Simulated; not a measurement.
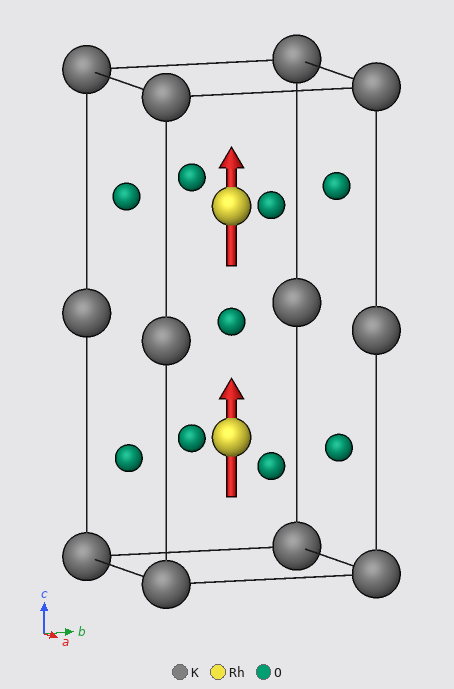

Crystal structure, spheres-only style, seen slightly off an axis. Thin lines show the simulation cell, with boundary atoms drawn in all their periodic places. Arrows are the site magnetic moments above 0.25 μB (those induced on non-metal atoms are left out); longer means larger, and red and blue are up and down (without spin-orbit coupling the axis itself is arbitrary).

This is the state reached for K$_{2}$Rh$_{2}$O$_{5}$. The calculation used DFT PBEsol, scalar-relativistic, plane waves, PAW, with a cutoff energy of 420 eV, an 8×8×4 grid in reciprocal space, Gaussian smearing of 0.1 eV, collinear spins.

### What order do the moments form, and how large are they?

Ferromagnetic (within this cell). Site moments: 2 Rh +0.4 μB. The net spin moment of the whole cell is 1.8 μB, including what lies between the atoms and on sites without an arrow.

Origin of the cell: a structure listed in the Materials Project. The cell was then strained or its atoms displaced on purpose. A calculation with the program used it as input.

Time and hardware: the PBEsol single point behind this (9 atoms in its input) took 4.1 min on 2 threads of Arm Neoverse V1, with a peak memory of 1.7 GiB. Command: `dft run input.yaml --threads 2 --pin off --max-ram 3584MiB --backend cpu --events-out ev --progress --plain --runs-dir out`. The host was shared, so the time is rough. The program was a development build.
